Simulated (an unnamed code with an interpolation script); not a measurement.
# Density of states of TlGaSe₂: LDA and G₀W₀

TlGaSe₂ (space group I4/mcm, No. 140); a = 8.053 Å and c = 6.417 Å. LDA levels and G₀W₀ quasiparticle levels, both computed with an electronic-structure code and interpolated to a dense mesh through Wannier functions; each level is drawn as a Gaussian (σ = 0.23 eV), and only the bands next to the gap are shown, the empty ones as far up as the interpolation can be trusted.

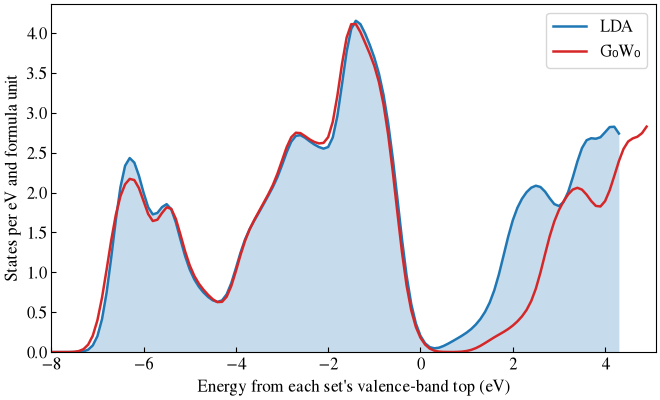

The quasiparticle correction widens the gap from 0.33 to 1.15 eV. The filled bands in the plot are 6.92 eV wide in LDA and 7.06 eV in G₀W₀. Spin–orbit coupling is left out. It splits the 6p states of Tl by over 1 eV, which narrows such gaps, often by several tenths of an eV. Basis and mesh are finite, so the G₀W₀ gap isn't fully converged. It also depends on the LDA levels that it starts from.

Wall times in the study that this comes from, which may hold more runs than are used here (LDA, TlGaSe2, 8 atoms, k-mesh 4×4×4, cutoff 420 eV), all on 1 × NVIDIA GB200 (shared by up to 2 runs) with 16 threads of Arm Neoverse V2, shared host:

| run | empty bands | screening cutoff | frequencies | wall time |
| --- | --- | --- | --- | --- |
| SCF and Wannier overlaps | – | – | – | 30 s |
| G0W0 | 1437 | 210 eV | contour deformation | 3.5 min |
